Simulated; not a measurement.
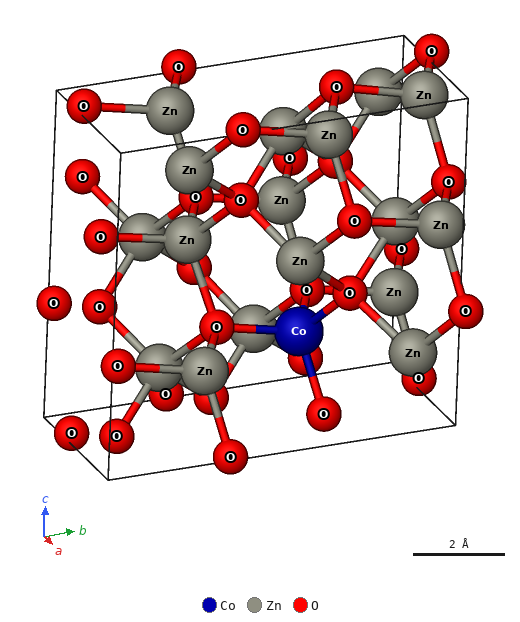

*The structure as given in the input (ball-and-stick view of the cell of the calculation, seen slightly off an axis). An atom can appear more than once, as a periodic image.*

# Zn17CoO18 (charge +1): geometry relaxation (part 1 of 3)

- system: Zn17CoO18 (defect cell, 36 atoms in the cell, total charge +1)
- method: DFT PBE, scalar-relativistic, plane waves, PAW, spin-polarised

The structure derives from a Materials Project entry. It belongs to a series of runs on one base structure; here: Co on a Zn site (b), charge +1, atoms relaxed at the host's cell, started again with a moment of 2 μB. Figures and captions count atoms from 1; the log counts them from 0 in places.

Input:
```yaml
crystal:
  lattice:
    - [-4.9190861691, -2.8400357239, 5.2932331742]
    - [4.9190861691, -2.8400357239, 5.2932331742]
    - [1.0e-10, 5.6800714478, 5.2932331742]
  atoms:
    - { symbol: Co, position: [0.6109781899, 0.610974652, 0.2777228861], spin: 2.0 }
    - { symbol: Zn, position: [0.6103716008, 0.277600033, 0.6142693009] }
    - { symbol: Zn, position: [0.2775175447, 0.9473257604, 0.277210421] }
    - { symbol: Zn, position: [0.9473036348, 0.2775224718, 0.2772116546] }
    - { symbol: Zn, position: [0.2776003556, 0.6103760253, 0.6142669399] }
    - { symbol: Zn, position: [0.6103544548, 0.9475114631, 0.9442689669] }
    - { symbol: Zn, position: [0.2774920044, 0.2775095133, 0.9443608559] }
    - { symbol: Zn, position: [0.9456810827, 0.9456973326, 0.6124813236] }
    - { symbol: Zn, position: [0.9474868919, 0.6103676627, 0.9442860939] }
    - { symbol: Zn, position: [0.5541344601, 0.2218884361, 0.2209004033] }
    - { symbol: Zn, position: [0.5535342337, 0.8899455648, 0.5565722303] }
    - { symbol: Zn, position: [0.2218813673, 0.5541852392, 0.2209070223] }
    - { symbol: Zn, position: [0.8899335996, 0.8899557284, 0.2201078079] }
    - { symbol: Zn, position: [0.2222761576, 0.2222840889, 0.5564780748] }
    - { symbol: Zn, position: [0.5542312693, 0.5542530204, 0.8887128681] }
    - { symbol: Zn, position: [0.2223170359, 0.8897726922, 0.8889985487] }
    - { symbol: Zn, position: [0.8899306893, 0.5535660613, 0.5565919607] }
    - { symbol: Zn, position: [0.8897317262, 0.2223285873, 0.8890025342] }
    - { symbol: O, position: [0.7314487445, 0.7314644695, 0.3980750011] }
    - { symbol: O, position: [0.7373312924, 0.4052302984, 0.7378786307] }
    - { symbol: O, position: [0.4050606488, 0.0710873984, 0.4040512027] }
    - { symbol: O, position: [0.0710721744, 0.405084258, 0.4040419647] }
    - { symbol: O, position: [0.4052168259, 0.7373487369, 0.7378734506] }
    - { symbol: O, position: [0.7373066102, 0.071151715, 0.0718165715] }
    - { symbol: O, position: [0.4044062664, 0.4044312444, 0.071089938] }
    - { symbol: O, position: [0.0711942268, 0.0712179538, 0.7379512849] }
    - { symbol: O, position: [0.0711308429, 0.7373259396, 0.0718185913] }
    - { symbol: O, position: [0.6791650632, 0.36003, 0.3462198457] }
    - { symbol: O, position: [0.6820621656, 0.0144253989, 0.68112874] }
    - { symbol: O, position: [0.3600225076, 0.6791691615, 0.3462042019] }
    - { symbol: O, position: [0.0143515105, 0.0143527255, 0.3488159282] }
    - { symbol: O, position: [0.3491134964, 0.3491130682, 0.6815985456] }
    - { symbol: O, position: [0.6794969106, 0.6795346133, 0.026868257] }
    - { symbol: O, position: [0.3491027162, 0.0147517525, 0.0159908693] }
    - { symbol: O, position: [0.0144307925, 0.6820764379, 0.6811418221] }
    - { symbol: O, position: [0.0147266546, 0.3491103923, 0.0159902048] }
  host:
    lattice:
      - [3.2793907794, 0.0, 0.0]
      - [-1.6396953897, 2.8400357239, 0.0]
      - [0.0, 0.0, 5.2932331742]
    atoms:
      - { symbol: Zn, position: [0.6666666667, 0.3333333333, 0.5006044116] }
      - { symbol: Zn, position: [0.3333333333, 0.6666666667, 0.0006044116] }
      - { symbol: O, position: [0.6666666667, 0.3333333333, 0.8797055884] }
      - { symbol: O, position: [0.3333333333, 0.6666666667, 0.3797055884] }
total_charge: 1
basis:
  ecutwfc: 420
  xc_grid: 2
kpoints:
  mp_grid: { grid: [2, 2, 2], shift: [0.5, 0.5, 0.5] }
hamiltonian:
  xc: pbe
scf:
  occupations: { method: gaussian, width: 0.01 }
output:
  forces: true
  stress: false
  eigenvalues: true
  populations: true
  charged_corrections:
    defect_position: [0.61131258, 0.61131258, 0.27797925]
    epsilon: [[10.5528, 0.0, 0.0], [0.0, 10.5528, 0.0], [0.0, 0.0, 11.5878]]
  write_density: true
  write_potential: true
  elf: true
  volumetric_format: npy
magnetization:
  spin_polarized: true
relax:
  adjacent_minimum: "off"
  f_tol: 0.025
  max_steps: 45
```

Launched with:
```bash
dft run input.yaml --threads 4 --pin off --max-ram 10240MiB --backend cpu --events-out ev --progress --plain --runs-dir out
```

The program's output:
```
Engine: dft, x86_64-unknown-linux-gnu
Pseudopotentials: kind: paw
Pseudopotential: Co, paw, valence charge 17, recommended cutoff 420 eV (normal), Co.paw
Pseudopotential: Zn, paw, valence charge 12, recommended cutoff 420 eV (normal), Zn.paw
Pseudopotential: O, paw, valence charge 6, recommended cutoff 420 eV (normal), O.paw
Functional definition: PBE
  parameter kappa = 0.804
  parameter beta = 0.06672455060314922
  exchange = pbe_x(kappa = kappa, mu = beta*pi^2/3)
  correlation = pbe_c(beta = beta)
Crystal: 36 atoms, lattice volume = 443.691 Å³
Basis set: ecut = 420 eV, 8645 PW (Γ), exchange–correlation on 108×108×108 points (8 copies of the dense FFT grid, shifted against one another)
Bands: 201, of which v1, the nominal top of the filled ones, is band 164 counted from 1 (163 counted from 0)
Symmetry: 1 space group operations
Space group: P1 (ITA 1), of the structure as read, at distance tolerance 7.6e-5 Å
Magnetic group: BNS 1.1 (UNI 1), of the structure as read, at distance tolerance 7.6e-5 Å
k-points: 4 of 8 (time reversal used)
Non-local potential: Co, projectors of the file, l = 0: 3, l = 1: 2, l = 2: 3, l = 3: 1
Non-local potential: Zn, projectors of the file, l = 0: 2, l = 1: 2, l = 2: 3, l = 3: 1
Non-local potential: O, projectors of the file, l = 0: 2, l = 1: 2, l = 2: 1
PAW form: soft (Blöchl's): semilocal exchange-correlation on the pseudo side does not see the compensation charge
PAW one-centre angular grid: Co, 590 points (default); XC on 64 Gauss nodes
PAW one-centre angular grid: Zn, 590 points (default); XC on 64 Gauss nodes
PAW one-centre angular grid: O, 110 points (default); XC on 64 Gauss nodes
Initial density: superposition of atomic densities (chi_scale 0.1, normalization cell, long waves kept (reshape's long-wave potential 0.09 eV rms))
Starting moments: Σ|m| = 2 μB on 1 of 36 sites
Initial wavefunctions: pseudopotential atomic-orbital guess
Functional: x = pbe(κ = 0.804, μ = 0.2195149727645171), c = pbe(β = 0.06672455060314922)
SCF iter   1: F=—  HF=-71785.947031 eV  |F-HF|=—  |Δ(HF+E_count)|=         —  Δρ=6.66e-2 (↑6.66e-2 ↓5.67e-2)  dr2=3.54e1  dr2_m=1.57e0  M=3.727 μB ∫|m|=3.728 μB  β_m=0.30  ethr=3.10e-3  ⟨swp⟩=5.8  Hψ=5715  notcnv=0  defer=8
Mixer restart at iter 1: flushing history
preconditioner: auto → Resta (q_TF=auto, 2.594 Å⁻¹)  ε∞=6.5  [insulator: Δε(μ)=0.017 eV  Ē_g=13.443 eV  σ=0.010 eV  W_gap=0.67  n_scr=130 (ndim 8)  ℏωp=31.5 eV  f_vac=0.001  D(μ)=53.57/eV (n_scr^D=762)  ε∞_Penn≈6.5]
spin=Collinear: Resta preconditioning applied to the charge; magnetization (m = ρ↑ − ρ↓) channel mixes plain (no charge-response kernel on spin).
SCF iter   2: F=—  HF=-71779.070173 eV  |F-HF|=—  |Δ(HF+E_count)|=    6.88e0  Δρ=3.67e-2 (↑3.67e-2 ↓3.49e-2)  dr2=9.56e0  dr2_m=1.75e0  M=4.000 μB ∫|m|=4.003 μB  β_m=0.42  ethr=3.10e-3  ⟨swp⟩=2.5  Hψ=3223  notcnv=0  defer=253
preconditioner: auto → Kerker (q_TF=auto, 2.594 Å⁻¹)  [metal: Δε(μ)=0.000 eV  Ē_g=12.775 eV  σ=0.010 eV  W_gap=0.03  n_scr=130 (ndim 8)  ℏωp=31.5 eV  f_vac=0.002  D(μ)=29.48/eV (n_scr^D=310)]
spin=Collinear: Kerker preconditioning applied to the charge; magnetization (m = ρ↑ − ρ↓) channel mixes plain (no charge-response kernel on spin).
SCF iter   3: F=—  HF=-71776.628938 eV  |F-HF|=—  |Δ(HF+E_count)|=    2.44e0  Δρ=1.59e-2 (↑1.59e-2 ↓1.43e-2)  dr2=2.07e0  dr2_m=3.66e-1  M=4.000 μB ∫|m|=4.015 μB  β_m=0.54  ethr=2.91e-3  ⟨swp⟩=2.5  Hψ=2428  notcnv=0  defer=253
SCF iter   4: F=—  HF=-71776.143328 eV  |F-HF|=—  |Δ(HF+E_count)|=   4.86e-1  Δρ=6.47e-3 (↑3.58e-3 ↓6.47e-3)  dr2=3.84e-1  dr2_m=1.68e-2  M=4.000 μB ∫|m|=4.039 μB  β_m=0.60  ethr=6.31e-4  ⟨swp⟩=2.5  Hψ=2880  notcnv=0  defer=253
SCF iter   5: F=—  HF=-71776.226069 eV  |F-HF|=—  |Δ(HF+E_count)|=   8.27e-2  Δρ=3.12e-3 (↑2.92e-3 ↓3.12e-3)  dr2=1.26e-1  dr2_m=1.04e-3  M=4.000 μB ∫|m|=4.042 μB  β_m=0.80  ethr=1.17e-4  ⟨swp⟩=2.5  Hψ=3224  notcnv=0  defer=253
SCF iter   6: F=—  HF=-71776.278496 eV  |F-HF|=—  |Δ(HF+E_count)|=         —  Δρ=1.46e-3 (↑7.24e-4 ↓1.46e-3)  dr2=1.79e-2  dr2_m=1.15e-3  M=4.000 μB ∫|m|=4.044 μB  β_m=0.80  ethr=3.85e-5  ⟨swp⟩=2.5  Hψ=2800  notcnv=0  defer=253
Mixer restart at iter 6: flushing history
SCF iter   7: F=—  HF=-71776.287386 eV  |F-HF|=—  |Δ(HF+E_count)|=   8.89e-3  Δρ=5.09e-4 (↑5.09e-4 ↓3.93e-4)  dr2=6.42e-3  dr2_m=2.20e-4  M=4.000 μB ∫|m|=4.045 μB  β_m=0.90  ethr=5.47e-6  ⟨swp⟩=2.5  Hψ=3100  notcnv=0  defer=253
SCF iter   8: F=—  HF=-71776.289286 eV  |F-HF|=—  |Δ(HF+E_count)|=   1.90e-3  Δρ=6.66e-4 (↑4.27e-4 ↓6.66e-4)  dr2=5.21e-3  dr2_m=1.02e-4  M=4.000 μB ∫|m|=4.045 μB  β_m=0.85  ethr=1.96e-6  ⟨swp⟩=2.5  Hψ=2975  notcnv=0  defer=253
SCF iter   9: F=—  HF=-71776.289156 eV  |F-HF|=—  |Δ(HF+E_count)|=   1.30e-4  Δρ=5.79e-4 (↑2.83e-4 ↓5.79e-4)  dr2=2.74e-3  dr2_m=1.36e-4  M=4.000 μB ∫|m|=4.045 μB  β_m=0.85  ethr=1.59e-6  ⟨swp⟩=2.5  Hψ=2975  notcnv=0  defer=253
SCF iter  10: F=—  HF=-71776.289308 eV  |F-HF|=—  |Δ(HF+E_count)|=   1.52e-4  Δρ=2.66e-4 (↑1.55e-4 ↓2.66e-4)  dr2=1.17e-3  dr2_m=2.26e-5  M=4.000 μB ∫|m|=4.045 μB  β_m=0.92  ethr=8.34e-7  ⟨swp⟩=2.0  Hψ=2940  notcnv=0  defer=253
SCF iter  11: F=—  HF=-71776.289282 eV  |F-HF|=—  |Δ(HF+E_count)|=   2.60e-5  Δρ=1.12e-4 (↑1.12e-4 ↓1.01e-4)  dr2=3.34e-4  dr2_m=1.33e-6  M=4.000 μB ∫|m|=4.045 μB  β_m=0.77  ethr=3.56e-7  ⟨swp⟩=2.0  Hψ=2736  notcnv=0  defer=253
SCF iter  12: F=—  HF=-71776.289199 eV  |F-HF|=—  |Δ(HF+E_count)|=   8.28e-5  Δρ=1.30e-4 (↑5.31e-5 ↓1.30e-4)  dr2=1.22e-4  dr2_m=1.02e-5  M=4.000 μB ∫|m|=4.045 μB  β_m=0.70  ethr=1.02e-7  ⟨swp⟩=2.0  Hψ=2937  notcnv=0  defer=253
SCF iter  13: F=—  HF=-71776.289191 eV  |F-HF|=—  |Δ(HF+E_count)|=   8.40e-6  Δρ=4.67e-5 (↑2.23e-5 ↓4.67e-5)  dr2=3.59e-5  dr2_m=1.55e-6  M=4.000 μB ∫|m|=4.045 μB  β_m=0.85  ethr=3.73e-8  ⟨swp⟩=2.0  Hψ=2936  notcnv=0  defer=253
SCF iter  14: F=—  HF=-71776.289196 eV  |F-HF|=—  |Δ(HF+E_count)|=   5.00e-6  Δρ=3.49e-5 (↑1.01e-5 ↓3.49e-5)  dr2=5.69e-6  dr2_m=1.04e-6  M=4.000 μB ∫|m|=4.045 μB  β_m=0.92  ethr=1.09e-8  ⟨swp⟩=2.0  Hψ=2922  notcnv=0  defer=253
SCF iter  15: F=—  HF=-71776.289198 eV  |F-HF|=—  |Δ(HF+E_count)|=   2.63e-6  Δρ=2.68e-5 (↑8.90e-6 ↓2.68e-5)  dr2=2.76e-6  dr2_m=5.18e-7  M=4.000 μB ∫|m|=4.045 μB  β_m=0.96  ethr=1.74e-9  ⟨swp⟩=2.0  Hψ=2921  notcnv=0  defer=253
SCF iter  16: F=—  HF=-71776.289201 eV  |F-HF|=—  |Δ(HF+E_count)|=   2.39e-6  Δρ=2.41e-5 (↑1.67e-5 ↓2.41e-5)  dr2=2.97e-6  dr2_m=2.84e-7  M=4.000 μB ∫|m|=4.045 μB  β_m=0.77  ethr=8.42e-10  ⟨swp⟩=2.0  Hψ=2924  notcnv=0  defer=253
SCF iter  17: F=—  HF=-71776.289199 eV  |F-HF|=—  |Δ(HF+E_count)|=   1.66e-6  Δρ=1.64e-5 (↑4.70e-6 ↓1.64e-5)  dr2=1.35e-6  dr2_m=2.29e-7  M=4.000 μB ∫|m|=4.045 μB  β_m=0.89  ethr=8.42e-10  ⟨swp⟩=2.0  Hψ=2952  notcnv=0  defer=253
SCF iter  18: F=—  HF=-71776.289200 eV  |F-HF|=—  |Δ(HF+E_count)|=   1.01e-6  Δρ=1.03e-4 (↑3.84e-6 ↓1.03e-4)  dr2=1.06e-5  dr2_m=1.07e-5  M=4.000 μB ∫|m|=4.045 μB  β_m=0.94  ethr=4.10e-10  ⟨swp⟩=14.8  Hψ=14985  notcnv=0
SCF iter  19: F=-71776.289199 eV  HF=-71776.289200 eV  |F-HF|=1.10e-6  |Δ(HF+E_count)|=   1.84e-7  Δρ=5.35e-5 (↑4.53e-6 ↓5.35e-5)  dr2=3.41e-6  dr2_m=2.84e-6  M=4.000 μB ∫|m|=4.045 μB  ethr=4.10e-10  ⟨swp⟩=11.0  Hψ=12444  notcnv=0
SCF 1 converged in 19 iterations: F = -71776.289199 eV  dr2 = 3.41e-6
  greatest PAW one-centre occupation: 1.002 electrons in one spin orbital (limit 2), on the Co atom at site 0 (counted from 0), in its partial waves of l = 1
relax step   1: F+E_penalty+E_count = -71776.28919923 eV  Δ(F+E_penalty+E_count) = +0.000e0 eV  max|allowed force component| = 5.009e-3 eV/Å  Δτ_max = 0.0000 Å  (19 SCF iters, dr2 threshold 1.56e-5 eV, accepted)
Initial density: handed on by an earlier stage of this run
Starting moments: Σ|m| = 2 μB on 1 of 36 sites; this step starts from the density that it was given
Initial wavefunctions: those handed on with the density
iter 1 solved again at ethr=8.83e-11 eV; its pass at ethr=3.10e-3 eV (dr2=2.90e-7 eV) is discarded
SCF iter   1: F=—  HF=-71776.289200 eV  |F-HF|=—  |Δ(HF+E_count)|=         —  Δρ=7.11e-6 (↑4.39e-6 ↓7.11e-6)  dr2=2.88e-7  dr2_m=2.94e-8  M=4.000 μB ∫|m|=4.045 μB  β_m=0.65  ethr=8.83e-11  ⟨swp⟩=1.0  Hψ=3778  notcnv=0
preconditioner: auto → Kerker (q_TF=auto, 2.552 Å⁻¹)  [metal: Δε(μ)=0.002 eV  Ē_g=12.075 eV  σ=0.010 eV  W_gap=0.12  n_scr=124 (ndim 8)  ℏωp=31.5 eV  f_vac=0.046  D(μ)=28.20/eV (n_scr^D=310)]
spin=Collinear: Kerker preconditioning applied to the charge; magnetization (m = ρ↑ − ρ↓) channel mixes plain (no charge-response kernel on spin).
SCF iter   2: F=—  HF=-71776.289200 eV  |F-HF|=—  |Δ(HF+E_count)|=   7.26e-8  Δρ=5.52e-6 (↑2.14e-6 ↓5.52e-6)  dr2=1.24e-7  dr2_m=2.77e-8  M=4.000 μB ∫|m|=4.045 μB  β_m=0.57  ethr=8.78e-11  ⟨swp⟩=2.0  Hψ=2924  notcnv=0
SCF iter   3: F=—  HF=-71776.289200 eV  |F-HF|=—  |Δ(HF+E_count)|=   2.81e-8  Δρ=5.15e-6 (↑1.18e-6 ↓5.15e-6)  dr2=7.61e-8  dr2_m=2.44e-8  M=4.000 μB ∫|m|=4.045 μB  β_m=0.78  ethr=3.79e-11  ⟨swp⟩=2.0  Hψ=2913  notcnv=0
SCF iter   4: F=—  HF=-71776.289200 eV  |F-HF|=—  |Δ(HF+E_count)|=   9.92e-8  Δρ=4.20e-6 (↑1.71e-6 ↓4.20e-6)  dr2=5.10e-8  dr2_m=1.43e-8  M=4.000 μB ∫|m|=4.045 μB  β_m=0.84  ethr=2.32e-11  ⟨swp⟩=2.0  Hψ=2921  notcnv=0
SCF iter   5: F=—  HF=-71776.289200 eV  |F-HF|=—  |Δ(HF+E_count)|=   9.09e-9  Δρ=3.05e-6 (↑9.47e-7 ↓3.05e-6)  dr2=2.93e-8  dr2_m=7.79e-9  M=4.000 μB ∫|m|=4.045 μB  β_m=0.92  ethr=1.55e-11  ⟨swp⟩=2.5  Hψ=2928  notcnv=0
SCF iter   6: F=—  HF=-71776.289200 eV  |F-HF|=—  |Δ(HF+E_count)|=   2.92e-8  Δρ=2.48e-6 (↑9.71e-7 ↓2.48e-6)  dr2=1.34e-8  dr2_m=6.36e-9  M=4.000 μB ∫|m|=4.045 μB  β_m=0.96  ethr=8.94e-12  ⟨swp⟩=2.0  Hψ=2924  notcnv=0
SCF iter   7: F=—  HF=-71776.289200 eV  |F-HF|=—  |Δ(HF+E_count)|=   1.91e-8  Δρ=1.87e-6 (↑4.84e-7 ↓1.87e-6)  dr2=1.19e-8  dr2_m=3.03e-9  M=4.000 μB ∫|m|=4.045 μB  β_m=0.98  ethr=4.10e-12  ⟨swp⟩=2.5  Hψ=2928  notcnv=0
iter 8 did not close the SCF: its close was put off for a magnetic moment that had not settled (scf_convergence_deferred on its scf_iter line)
SCF iter   8: F=-71776.289200 eV  HF=-71776.289200 eV  |F-HF|=3.92e-8  |Δ(HF+E_count)|=   1.91e-8  Δρ=7.50e-6 (↑8.04e-7 ↓7.50e-6)  dr2=7.97e-8  dr2_m=5.51e-8  M=4.000 μB ∫|m|=4.045 μB  β_m=0.93  ethr=3.62e-12  ⟨swp⟩=7.0  Hψ=11081  notcnv=0
SCF iter   9: F=-71776.289200 eV  HF=-71776.289200 eV  |F-HF|=3.24e-8  |Δ(HF+E_count)|=  3.93e-10  Δρ=3.33e-6 (↑2.23e-7 ↓3.33e-6)  dr2=3.94e-8  dr2_m=1.09e-8  M=4.000 μB ∫|m|=4.045 μB  ethr=3.62e-12  ⟨swp⟩=6.9  Hψ=10101  notcnv=0
SCF 2 converged in 9 iterations: F = -71776.289200 eV  dr2 = 3.94e-8
relax step   2: F+E_penalty+E_count = -71776.28920036 eV  Δ(F+E_penalty+E_count) = -1.134e-6 eV  max|allowed force component| = 5.064e-3 eV/Å  Δτ_max = 0.0000 Å  (9 SCF iters, accepted)
```

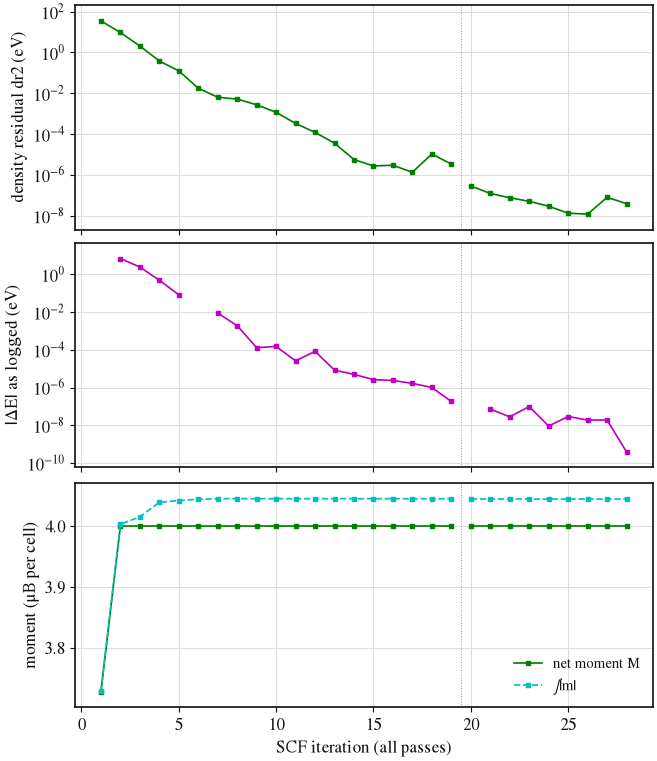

*Convergence of the self-consistent field: density residual dr2, size of the energy change and magnetic moment against the SCF iteration. The dotted lines part the SCF passes of the relaxation: geometry steps, rejected trials and re-solves on a re-selected basis.*

The passes take 19 and 9 iterations. The net moment goes from 3.7 to 4.0 μB per cell.

```
SCF converged after 9 iterations
Magnetization: 4.0000 μB (166.0000 up, 162.0000 down)
Absolute magnetization: 4.0474 μB (∫|ρ↑−ρ↓|, with the PAW one-centre terms)
Spin contamination: 0.0075 ħ² per cell (⟨S²⟩ above its minimum at these occupations)
```

Run time: the PBE relaxation behind this (36 atoms in its input) took 69 s (wall time) on 4 threads of Intel Xeon 6975P-C (Granite Rapids), with a peak memory of 2.2 GiB. The machine was shared, and the program was a development build.
